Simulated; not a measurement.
# AlLi+ (quartet): PBE, BLYP, r2SCAN, B97M-V, PBE0, B3LYP, wB97M-V, B2PLYP over vertical gaps between states, def2-QZVPP

How well do these functionals follow the top wave-function level for AlLi+ (quartet) over vertical gaps between states?

Program: an electronic-structure code, Gaussian basis. Level of theory: def2-QZVPP, all electrons in the functionals, frozen cores in the correlation of double hybrids and RPA. These are calculated values, not measurements.

The runs, in order: PBE, BLYP, r2SCAN, B97M-V, PBE0, B3LYP, wB97M-V, B2PLYP, at charge 1, quartet; charge 1, doublet.

### 1 The system

The geometry is a PBE0/def2-TZVP stationary point (not a proven minimum).

2 atoms, charge 1, spin multiplicity 4.

Atoms are counted from 1 here; the program's logs count them from 0.

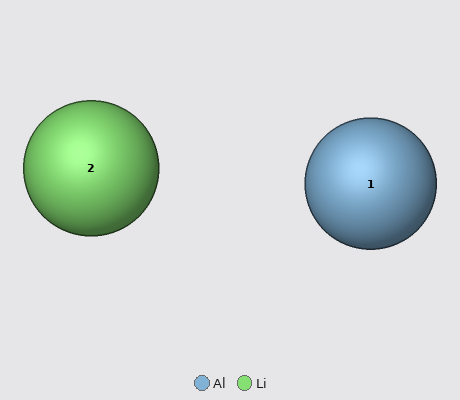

The geometry (aluminium light blue, lithium green); atoms are numbered from 1 in the order of the file.

No dispersion term is added; B97M-V, wB97M-V hold VV10 nonlocal correlation. B3LYP takes the VWN-RPA correlation.

The geometry shown and the zero of energy belong to the point charge 1, quartet. The yardstick, UCCSD(T), and other wave-function levels (R restricted, U unrestricted, valence and pair active spaces) come from earlier runs.

### 2 PBE, charge 1, quartet

Contents of in.yaml:

```yaml
crystal:
  periodic: [false, false, false]
  atoms:
    - {symbol: Al, position_ang: [0.000000, 0.000000, 0.000000]}
    - {symbol: Li, position_ang: [0.000000, 0.000000, 3.069700]}
basis:
  gaussian: {orbitals: "def2-QZVPP.json"}
total_charge: 1
magnetization: {spin_polarized: true, initial_magnetization: 3}
hamiltonian: {xc: {name: PBE}}
output: {orbitals: {seedname: orbitals}}
```

Started as:

```bash
> dft run in.yaml --threads 1 --pin off --events-out ev --progress --plain --max-ram 2393MiB
```

The program printed:

```text
Functional definition: PBE
  name "PBE"
  cite "Perdew, Burke & Ernzerhof, Phys. Rev. Lett. 77, 3865 (1996) doi:10.1103/PhysRevLett.77.3865"
  parent pbe
  parameter kappa = 0.804
  parameter beta = 0.06672455060314922
  exchange = pbe_x(kappa = kappa, mu = beta*pi^2/3)
  correlation = pbe_c(beta = beta)
513 factors; their error is unknown
mean field evaluation 1: about -6786.0120 eV, gradient 5.7e0 eV
mean field evaluation 2: about -6786.2537 eV, gradient 5.0e0 eV
mean field evaluation 4: about -6786.4183 eV, gradient 7.3e-2 eV
mean field evaluation 8: about -6786.4002 eV, gradient 1.1e-3 eV
mean field evaluation 16: about -6786.4009 eV, gradient 2.0e-2 eV
mean field evaluation 32: about -6785.4923 eV, gradient 6.8e-1 eV
mean field -6786.40023511 eV, -249.3956086530 hartree, gradient 9.5e-6 eV, S^2 3.750019; 5 other end points of the search recorded, 0 dependent functions left out
reference -6786.40029282 eV, -249.3956107739 hartree; 9, 6 occupied and 96, 99 virtual orbitals, 513 factors
Total energy: -6786.40029282 eV, -249.3956107739 hartree
```

Wall time 4.8 s (1 thread of Arm Neoverse V1, shared host).

From the report: ⟨S²⟩ of the determinant 3.750 (pure quartet: 3.75).

### 3 PBE, charge 1, doublet

in.yaml, as its differences from that of step 2:

```diff
@@ -8,3 +8,3 @@
 total_charge: 1
-magnetization: {spin_polarized: true, initial_magnetization: 3}
+magnetization: {spin_polarized: true, initial_magnetization: 1}
 hamiltonian: {xc: {name: PBE}}
```

The command is unchanged.

The program printed:

```text
Functional definition: PBE
  name "PBE"
  cite "Perdew, Burke & Ernzerhof, Phys. Rev. Lett. 77, 3865 (1996) doi:10.1103/PhysRevLett.77.3865"
  parent pbe
  parameter kappa = 0.804
  parameter beta = 0.06672455060314922
  exchange = pbe_x(kappa = kappa, mu = beta*pi^2/3)
  correlation = pbe_c(beta = beta)
513 factors; their error is unknown
mean field evaluation 1: about -6789.7436 eV, gradient 7.3e0 eV
mean field evaluation 2: about -6790.1394 eV, gradient 6.0e0 eV
mean field evaluation 4: about -6790.3435 eV, gradient 2.2e-1 eV
mean field evaluation 8: about -6790.3256 eV, gradient 2.7e-3 eV
mean field evaluation 16: about -6789.3271 eV, gradient 1.2e-1 eV
mean field -6790.32563936 eV, -249.5398645983 hartree, gradient 2.8e-5 eV, S^2 0.755884; 4 other end points of the search recorded, 0 dependent functions left out
reference -6790.32569880 eV, -249.5398667829 hartree; 8, 7 occupied and 97, 98 virtual orbitals, 513 factors
Total energy: -6790.32569880 eV, -249.5398667829 hartree
```

Wall time 4 s (1 thread of Arm Neoverse V1, shared host).

From the report: ⟨S²⟩ of the determinant 0.756 (pure doublet: 0.75).

From charge 1, quartet: -378.7 kJ/mol.

### 4 BLYP, charge 1, quartet

in.yaml, as its differences from that of step 3:

```diff
@@ -8,4 +8,3 @@
 total_charge: 1
-magnetization: {spin_polarized: true, initial_magnetization: 1}
-hamiltonian: {xc: {name: PBE}}
-output: {orbitals: {seedname: orbitals}}
+magnetization: {spin_polarized: true, initial_magnetization: 3}
+hamiltonian: {xc: {name: BLYP}}
```

Same command.

The program printed:

```text
Functional definition: BLYP
  name "BLYP"
  cite "Becke, Phys. Rev. A 38, 3098 (1988) doi:10.1103/PhysRevA.38.3098"
  cite "Lee, Yang & Parr, Phys. Rev. B 37, 785 (1988) doi:10.1103/PhysRevB.37.785"
  parameter beta = 0.0042
  parameter a = 0.04918
  parameter b = 0.132
  parameter c = 0.2533
  parameter d = 0.349
  exchange = b88_x(beta = beta)
  correlation = lyp_c(a = a, b = b, c = c, d = d)
513 factors; their error is unknown
mean field evaluation 1: about -6790.2394 eV, gradient 6.3e0 eV
mean field evaluation 2: about -6790.4492 eV, gradient 6.0e0 eV
mean field evaluation 4: about -6790.7160 eV, gradient 1.0e-1 eV
mean field evaluation 8: about -6790.6976 eV, gradient 1.9e-2 eV
mean field evaluation 16: about -6790.6800 eV, gradient 1.7e0 eV
mean field evaluation 32: about -6789.7769 eV, gradient 6.8e-1 eV
mean field -6790.69762386 eV, -249.5535347768 hartree, gradient 5.0e-5 eV, S^2 3.750013; 4 other end points of the search recorded, 0 dependent functions left out
reference -6790.69797780 eV, -249.5535477839 hartree; 9, 6 occupied and 96, 99 virtual orbitals, 513 factors
Total energy: -6790.69797780 eV, -249.5535477839 hartree
```

Wall time 6 s (1 thread of Arm Neoverse V1, shared host).

From the report: ⟨S²⟩ of the determinant 3.750 (pure quartet: 3.75).

### 5 BLYP, charge 1, doublet

in.yaml, as its differences from that of step 4:

```diff
@@ -8,3 +8,3 @@
 total_charge: 1
-magnetization: {spin_polarized: true, initial_magnetization: 3}
+magnetization: {spin_polarized: true, initial_magnetization: 1}
 hamiltonian: {xc: {name: BLYP}}
```

Same command.

The program printed:

```text
Functional definition: BLYP
  name "BLYP"
  cite "Becke, Phys. Rev. A 38, 3098 (1988) doi:10.1103/PhysRevA.38.3098"
  cite "Lee, Yang & Parr, Phys. Rev. B 37, 785 (1988) doi:10.1103/PhysRevB.37.785"
  parameter beta = 0.0042
  parameter a = 0.04918
  parameter b = 0.132
  parameter c = 0.2533
  parameter d = 0.349
  exchange = b88_x(beta = beta)
  correlation = lyp_c(a = a, b = b, c = c, d = d)
513 factors; their error is unknown
mean field evaluation 1: about -6794.2583 eV, gradient 8.0e0 eV
mean field evaluation 2: about -6794.6226 eV, gradient 7.3e0 eV
mean field evaluation 4: about -6794.9703 eV, gradient 3.0e-1 eV
mean field evaluation 8: about -6794.9525 eV, gradient 2.7e-3 eV
mean field evaluation 16: about -6793.9417 eV, gradient 1.2e-1 eV
mean field -6794.95253523 eV, -249.7098998854 hartree, gradient 4.0e-5 eV, S^2 0.754208; 4 other end points of the search recorded, 0 dependent functions left out
reference -6794.95283905 eV, -249.7099110507 hartree; 8, 7 occupied and 97, 98 virtual orbitals, 513 factors
Total energy: -6794.95283905 eV, -249.7099110507 hartree
```

Run time: 5.5 s. Hardware: 1 thread of Arm Neoverse V1, shared host.

From the report: ⟨S²⟩ of the determinant 0.754 (pure doublet: 0.75).

From charge 1, quartet: -410.5 kJ/mol.

### 6 r2SCAN, charge 1, quartet

in.yaml, as its differences from that of step 5:

```diff
@@ -8,3 +8,3 @@
 total_charge: 1
-magnetization: {spin_polarized: true, initial_magnetization: 1}
-hamiltonian: {xc: {name: BLYP}}
+magnetization: {spin_polarized: true, initial_magnetization: 3}
+hamiltonian: {xc: {name: r2SCAN}}
```

Launched as before.

The program printed:

```text
Functional definition: r2SCAN
  name "r2SCAN"
  cite "Furness, Kaplan, Ning, Perdew & Sun, J. Phys. Chem. Lett. 11, 8208 (2020) doi:10.1021/acs.jpclett.0c02405"
  cite "Furness, Kaplan, Ning, Perdew & Sun, J. Phys. Chem. Lett. 11, 9248 (2020) doi:10.1021/acs.jpclett.0c03077"
  parent r2scan
  parameter k0 = 0.174
  parameter k1 = 0.065
  parameter a1 = 4.9479
  exchange = r2scan_x(k0 = k0, k1 = k1, a1 = a1)
  correlation = r2scan_c
513 factors; their error is unknown
mean field evaluation 1: about -6789.8983 eV, gradient 5.8e0 eV
mean field evaluation 2: about -6790.1557 eV, gradient 4.0e0 eV
mean field evaluation 4: about -6790.2102 eV, gradient 5.0e-2 eV
mean field evaluation 8: about -6790.1927 eV, gradient 1.9e-3 eV
mean field evaluation 16: about -6790.1958 eV, gradient 4.4e-2 eV
mean field evaluation 32: about -6789.2850 eV, gradient 7.1e-1 eV
mean field -6790.19273100 eV, -249.5349803064 hartree, gradient 1.6e-5 eV, S^2 3.750085; 6 other end points of the search recorded, 0 dependent functions left out
reference -6790.19275372 eV, -249.5349811412 hartree; 9, 6 occupied and 96, 99 virtual orbitals, 513 factors
Total energy: -6790.19275372 eV, -249.5349811412 hartree
```

It took 11 s on 1 thread of Arm Neoverse V1, shared host.

From the report: ⟨S²⟩ of the determinant 3.750 (pure quartet: 3.75).

### 7 r2SCAN, charge 1, doublet

in.yaml, as its differences from that of step 6:

```diff
@@ -8,3 +8,3 @@
 total_charge: 1
-magnetization: {spin_polarized: true, initial_magnetization: 3}
+magnetization: {spin_polarized: true, initial_magnetization: 1}
 hamiltonian: {xc: {name: r2SCAN}}
```

The command is unchanged.

The program printed:

```text
Functional definition: r2SCAN
  name "r2SCAN"
  cite "Furness, Kaplan, Ning, Perdew & Sun, J. Phys. Chem. Lett. 11, 8208 (2020) doi:10.1021/acs.jpclett.0c02405"
  cite "Furness, Kaplan, Ning, Perdew & Sun, J. Phys. Chem. Lett. 11, 9248 (2020) doi:10.1021/acs.jpclett.0c03077"
  parent r2scan
  parameter k0 = 0.174
  parameter k1 = 0.065
  parameter a1 = 4.9479
  exchange = r2scan_x(k0 = k0, k1 = k1, a1 = a1)
  correlation = r2scan_c
513 factors; their error is unknown
mean field evaluation 1: about -6793.2470 eV, gradient 6.8e0 eV
mean field evaluation 2: about -6793.6451 eV, gradient 4.5e0 eV
mean field evaluation 4: about -6793.7065 eV, gradient 1.3e-1 eV
mean field evaluation 8: about -6793.6891 eV, gradient 1.4e-2 eV
mean field evaluation 16: about -6792.4872 eV, gradient 3.6e0 eV
mean field evaluation 32: about -6793.6891 eV, gradient 1.8e-5 eV
mean field -6793.68910189 eV, -249.6634695665 hartree, gradient 1.8e-5 eV, S^2 0.765923; 4 other end points of the search recorded, 0 dependent functions left out
reference -6793.68912642 eV, -249.6634704680 hartree; 8, 7 occupied and 97, 98 virtual orbitals, 513 factors
Total energy: -6793.68912642 eV, -249.6634704680 hartree
```

Wall time 9 s (1 thread of Arm Neoverse V1, shared host).

From the report: ⟨S²⟩ of the determinant 0.766 (pure doublet: 0.75).

From charge 1, quartet: -337.3 kJ/mol.

### 8 B97M-V, charge 1, quartet

in.yaml, as its differences from that of step 7:

```diff
@@ -8,3 +8,3 @@
 total_charge: 1
-magnetization: {spin_polarized: true, initial_magnetization: 1}
-hamiltonian: {xc: {name: r2SCAN}}
+magnetization: {spin_polarized: true, initial_magnetization: 3}
+hamiltonian: {xc: {name: B97M-V}}
```

The command is unchanged.

The program printed:

```text
Functional definition: B97M-V
  name "B97M-V"
  cite "Mardirossian & Head-Gordon, J. Chem. Phys. 142, 074111 (2015) doi:10.1063/1.4907719"
  cite "Becke, J. Chem. Phys. 107, 8554 (1997) doi:10.1063/1.475007"
  cite "Vydrov & Van Voorhis, J. Chem. Phys. 133, 244103 (2010) doi:10.1063/1.3521275"
  # Of w^i u^j: cxij and so on, Table III.
  parameter cx00 = 1.000
  parameter cx01 = 1.308
  parameter cx02 = 1.901
  parameter cx10 = 0.416
  parameter cx11 = 3.070
  parameter css00 = 1.000
  parameter css02 = -1.855
  parameter css10 = -5.668
  parameter css32 = -20.497
  parameter css42 = -20.364
  parameter cos00 = 1.000
  parameter cos01 = 1.573
  parameter cos03 = -6.298
  parameter cos10 = 2.535
  parameter cos32 = -6.427
  parameter b = 6.0
  parameter c = 0.01
  gx(w, u) = cx00 + cx01*u + cx02*u^2 + (cx10 + cx11*u)*w
  gss(w, u) = css00 + css02*u^2 + css10*w + (css32*w^3 + css42*w^4)*u^2
  gos(w, u) = cos00 + cos01*u + cos03*u^3 + cos10*w + cos32*w^3*u^2
  exchange = spin_sum(e_x_unif_s*gx(b97_w, b97_u_x))
  correlation = spin_sum(e_c_pw_mod_same_spin*gss(b97_w, b97_u_same))
      + integral(e_c_pw_mod_opposite_spin*gos(b97_w_opposite, b97_u_opposite)) + vv10(b, c)
513 factors; their error is unknown
mean field evaluation 1: about -6789.1366 eV, gradient 6.1e0 eV
mean field evaluation 2: about -6789.4151 eV, gradient 4.8e0 eV
mean field evaluation 4: about -6789.6078 eV, gradient 1.2e-1 eV
mean field evaluation 8: about -6789.5906 eV, gradient 8.1e-3 eV
mean field evaluation 16: about -6789.5906 eV, gradient 1.0e-5 eV
mean field evaluation 32: about -6788.7734 eV, gradient 6.6e-1 eV
mean field -6789.59059614 eV, -249.5128522583 hartree, gradient 6.6e-6 eV, S^2 3.750175; 5 other end points of the search recorded, 0 dependent functions left out
reference -6789.59067044 eV, -249.5128549887 hartree; 9, 6 occupied and 96, 99 virtual orbitals, 513 factors
Total energy: -6789.59067044 eV, -249.5128549887 hartree
```

It took 20 s on 1 thread of Arm Neoverse V1, shared host; peak memory 0.26 GiB.

From the report: ⟨S²⟩ of the determinant 3.750 (pure quartet: 3.75).

### 9 B97M-V, charge 1, doublet

in.yaml, as its differences from that of step 8:

```diff
@@ -8,3 +8,3 @@
 total_charge: 1
-magnetization: {spin_polarized: true, initial_magnetization: 3}
+magnetization: {spin_polarized: true, initial_magnetization: 1}
 hamiltonian: {xc: {name: B97M-V}}
```

The command is unchanged.

The program printed:

```text
Functional definition: B97M-V
  name "B97M-V"
  cite "Mardirossian & Head-Gordon, J. Chem. Phys. 142, 074111 (2015) doi:10.1063/1.4907719"
  cite "Becke, J. Chem. Phys. 107, 8554 (1997) doi:10.1063/1.475007"
  cite "Vydrov & Van Voorhis, J. Chem. Phys. 133, 244103 (2010) doi:10.1063/1.3521275"
  # Of w^i u^j: cxij and so on, Table III.
  parameter cx00 = 1.000
  parameter cx01 = 1.308
  parameter cx02 = 1.901
  parameter cx10 = 0.416
  parameter cx11 = 3.070
  parameter css00 = 1.000
  parameter css02 = -1.855
  parameter css10 = -5.668
  parameter css32 = -20.497
  parameter css42 = -20.364
  parameter cos00 = 1.000
  parameter cos01 = 1.573
  parameter cos03 = -6.298
  parameter cos10 = 2.535
  parameter cos32 = -6.427
  parameter b = 6.0
  parameter c = 0.01
  gx(w, u) = cx00 + cx01*u + cx02*u^2 + (cx10 + cx11*u)*w
  gss(w, u) = css00 + css02*u^2 + css10*w + (css32*w^3 + css42*w^4)*u^2
  gos(w, u) = cos00 + cos01*u + cos03*u^3 + cos10*w + cos32*w^3*u^2
  exchange = spin_sum(e_x_unif_s*gx(b97_w, b97_u_x))
  correlation = spin_sum(e_c_pw_mod_same_spin*gss(b97_w, b97_u_same))
      + integral(e_c_pw_mod_opposite_spin*gos(b97_w_opposite, b97_u_opposite)) + vv10(b, c)
513 factors; their error is unknown
mean field evaluation 1: about -6793.0185 eV, gradient 7.2e0 eV
mean field evaluation 2: about -6793.4076 eV, gradient 5.5e0 eV
mean field evaluation 4: about -6793.6018 eV, gradient 3.2e-1 eV
mean field evaluation 8: about -6793.5850 eV, gradient 4.9e-3 eV
mean field evaluation 16: about -6792.6478 eV, gradient 2.8e-1 eV
mean field evaluation 32: about -6793.5850 eV, gradient 7.1e-5 eV
mean field -6793.58503811 eV, -249.6596452932 hartree, gradient 7.1e-5 eV, S^2 0.752725; 5 other end points of the search recorded, 0 dependent functions left out
reference -6793.58511758 eV, -249.6596482138 hartree; 8, 7 occupied and 97, 98 virtual orbitals, 513 factors
Total energy: -6793.58511758 eV, -249.6596482138 hartree
```

Wall time 14 s (1 thread of Arm Neoverse V1, shared host); peak memory 0.25 GiB.

From the report: ⟨S²⟩ of the determinant 0.753 (pure doublet: 0.75).

From charge 1, quartet: -385.4 kJ/mol.

### 10 PBE0, charge 1, quartet

in.yaml, as its differences from that of step 9:

```diff
@@ -8,3 +8,4 @@
 total_charge: 1
-magnetization: {spin_polarized: true, initial_magnetization: 1}
-hamiltonian: {xc: {name: B97M-V}}
+magnetization: {spin_polarized: true, initial_magnetization: 3}
+hamiltonian: {xc: {name: PBE0}}
+output: {orbitals: {seedname: orbitals}}
```

Same command.

The program printed:

```text
Functional definition: PBE0
  name "PBE0"
  cite "Adamo & Barone, J. Chem. Phys. 110, 6158 (1999) doi:10.1063/1.478522"
  cite "Perdew, Burke & Ernzerhof, Phys. Rev. Lett. 77, 3865 (1996) doi:10.1103/PhysRevLett.77.3865"
  parent pbe
  parameter a = 0.25
  parameter kappa = 0.804
  parameter beta = 0.06672455060314922
  exchange = (1 - a)*pbe_x(kappa = kappa, mu = beta*pi^2/3) + a*exact_x
  correlation = pbe_c(beta = beta)
568 factors; their error is unknown
mean field evaluation 1: about -6787.0359 eV, gradient 4.5e0 eV
mean field evaluation 2: about -6787.2103 eV, gradient 2.5e0 eV
mean field evaluation 4: about -6787.2255 eV, gradient 5.7e-2 eV
mean field evaluation 8: about -6787.2191 eV, gradient 6.6e-4 eV
mean field evaluation 16: about -6787.2191 eV, gradient 2.3e-5 eV
mean field -6787.21906938 eV, -249.4257002573 hartree, gradient 2.3e-5 eV, S^2 3.750014; 1 other end points of the search recorded, 0 dependent functions left out
reference -6787.21911177 eV, -249.4257018151 hartree; 9, 6 occupied and 96, 99 virtual orbitals, 568 factors
Total energy: -6787.21911177 eV, -249.4257018151 hartree
```

It took 2.9 s on 1 thread of Arm Neoverse V1, shared host.

From the report: ⟨S²⟩ of the determinant 3.750 (pure quartet: 3.75).

### 11 PBE0, charge 1, doublet

in.yaml, as its differences from that of step 10:

```diff
@@ -8,3 +8,3 @@
 total_charge: 1
-magnetization: {spin_polarized: true, initial_magnetization: 3}
+magnetization: {spin_polarized: true, initial_magnetization: 1}
 hamiltonian: {xc: {name: PBE0}}
```

The command is unchanged.

The program printed:

```text
Functional definition: PBE0
  name "PBE0"
  cite "Adamo & Barone, J. Chem. Phys. 110, 6158 (1999) doi:10.1063/1.478522"
  cite "Perdew, Burke & Ernzerhof, Phys. Rev. Lett. 77, 3865 (1996) doi:10.1103/PhysRevLett.77.3865"
  parent pbe
  parameter a = 0.25
  parameter kappa = 0.804
  parameter beta = 0.06672455060314922
  exchange = (1 - a)*pbe_x(kappa = kappa, mu = beta*pi^2/3) + a*exact_x
  correlation = pbe_c(beta = beta)
568 factors; their error is unknown
mean field evaluation 1: about -6790.6879 eV, gradient 5.9e0 eV
mean field evaluation 2: about -6791.0003 eV, gradient 3.5e0 eV
mean field evaluation 4: about -6791.0324 eV, gradient 9.8e-2 eV
mean field evaluation 8: about -6791.0259 eV, gradient 1.0e-3 eV
mean field evaluation 16: about -6790.3470 eV, gradient 3.5e0 eV
mean field -6791.02593607 eV, -249.5656000277 hartree, gradient 1.0e-5 eV, S^2 0.759059; 1 other end points of the search recorded, 0 dependent functions left out
reference -6791.02597934 eV, -249.5656016181 hartree; 8, 7 occupied and 97, 98 virtual orbitals, 568 factors
Total energy: -6791.02597934 eV, -249.5656016181 hartree
```

Run time: 2.4 s. Hardware: 1 thread of Arm Neoverse V1, shared host.

From the report: ⟨S²⟩ of the determinant 0.759 (pure doublet: 0.75).

From charge 1, quartet: -367.3 kJ/mol.

### 12 B3LYP, charge 1, quartet

in.yaml, as its differences from that of step 11:

```diff
@@ -8,4 +8,3 @@
 total_charge: 1
-magnetization: {spin_polarized: true, initial_magnetization: 1}
-hamiltonian: {xc: {name: PBE0}}
-output: {orbitals: {seedname: orbitals}}
+magnetization: {spin_polarized: true, initial_magnetization: 3}
+hamiltonian: {xc: {name: B3LYP}}
```

Same command.

The program printed:

```text
Functional definition: B3LYP
  name "B3LYP"
  cite "Stephens, Devlin, Chabalowski & Frisch, J. Phys. Chem. 98, 11623 (1994) doi:10.1021/j100096a001"
  cite "Becke, Phys. Rev. A 38, 3098 (1988) doi:10.1103/PhysRevA.38.3098"
  cite "Lee, Yang & Parr, Phys. Rev. B 37, 785 (1988) doi:10.1103/PhysRevB.37.785"
  cite "Vosko, Wilk & Nusair, Can. J. Phys. 58, 1200 (1980) doi:10.1139/p80-159"
  parameter a0 = 0.2
  parameter ax = 0.72
  parameter ac = 0.81
  exchange = (1 - a0 - ax)*slater_x + ax*b88_x + a0*exact_x
  correlation = (1 - ac)*vwn_rpa_c + ac*lyp_c
549 factors; their error is unknown
mean field evaluation 1: about -6791.0574 eV, gradient 5.1e0 eV
mean field evaluation 2: about -6791.2743 eV, gradient 3.4e0 eV
mean field evaluation 4: about -6791.3090 eV, gradient 5.9e-2 eV
mean field evaluation 8: about -6791.3000 eV, gradient 8.8e-4 eV
mean field evaluation 16: about -6791.2495 eV, gradient 2.1e0 eV
mean field -6791.29996598 eV, -249.5756704412 hartree, gradient 2.0e-5 eV, S^2 3.750016; 2 other end points of the search recorded, 0 dependent functions left out
reference -6791.30022876 eV, -249.5756800984 hartree; 9, 6 occupied and 96, 99 virtual orbitals, 549 factors
Total energy: -6791.30022876 eV, -249.5756800984 hartree
```

Run time: 3.8 s. Hardware: 1 thread of Arm Neoverse V1, shared host.

From the report: ⟨S²⟩ of the determinant 3.750 (pure quartet: 3.75).

### 13 B3LYP, charge 1, doublet

in.yaml, as its differences from that of step 12:

```diff
@@ -8,3 +8,3 @@
 total_charge: 1
-magnetization: {spin_polarized: true, initial_magnetization: 3}
+magnetization: {spin_polarized: true, initial_magnetization: 1}
 hamiltonian: {xc: {name: B3LYP}}
```

Launched as before.

The program printed:

```text
Functional definition: B3LYP
  name "B3LYP"
  cite "Stephens, Devlin, Chabalowski & Frisch, J. Phys. Chem. 98, 11623 (1994) doi:10.1021/j100096a001"
  cite "Becke, Phys. Rev. A 38, 3098 (1988) doi:10.1103/PhysRevA.38.3098"
  cite "Lee, Yang & Parr, Phys. Rev. B 37, 785 (1988) doi:10.1103/PhysRevB.37.785"
  cite "Vosko, Wilk & Nusair, Can. J. Phys. 58, 1200 (1980) doi:10.1139/p80-159"
  parameter a0 = 0.2
  parameter ax = 0.72
  parameter ac = 0.81
  exchange = (1 - a0 - ax)*slater_x + ax*b88_x + a0*exact_x
  correlation = (1 - ac)*vwn_rpa_c + ac*lyp_c
549 factors; their error is unknown
mean field evaluation 1: about -6795.0149 eV, gradient 6.8e0 eV
mean field evaluation 2: about -6795.3981 eV, gradient 4.6e0 eV
mean field evaluation 4: about -6795.4668 eV, gradient 9.0e-2 eV
mean field evaluation 8: about -6795.4578 eV, gradient 2.2e-3 eV
mean field evaluation 16: about -6795.3630 eV, gradient 1.5e0 eV
mean field -6795.45776308 eV, -249.7284666665 hartree, gradient 7.6e-6 eV, S^2 0.755882; 1 other end points of the search recorded, 0 dependent functions left out
reference -6795.45799078 eV, -249.7284750343 hartree; 8, 7 occupied and 97, 98 virtual orbitals, 549 factors
Total energy: -6795.45799078 eV, -249.7284750343 hartree
```

Wall time 2.9 s (1 thread of Arm Neoverse V1, shared host).

From the report: ⟨S²⟩ of the determinant 0.756 (pure doublet: 0.75).

From charge 1, quartet: -401.2 kJ/mol.

[end of part 1 of 2]
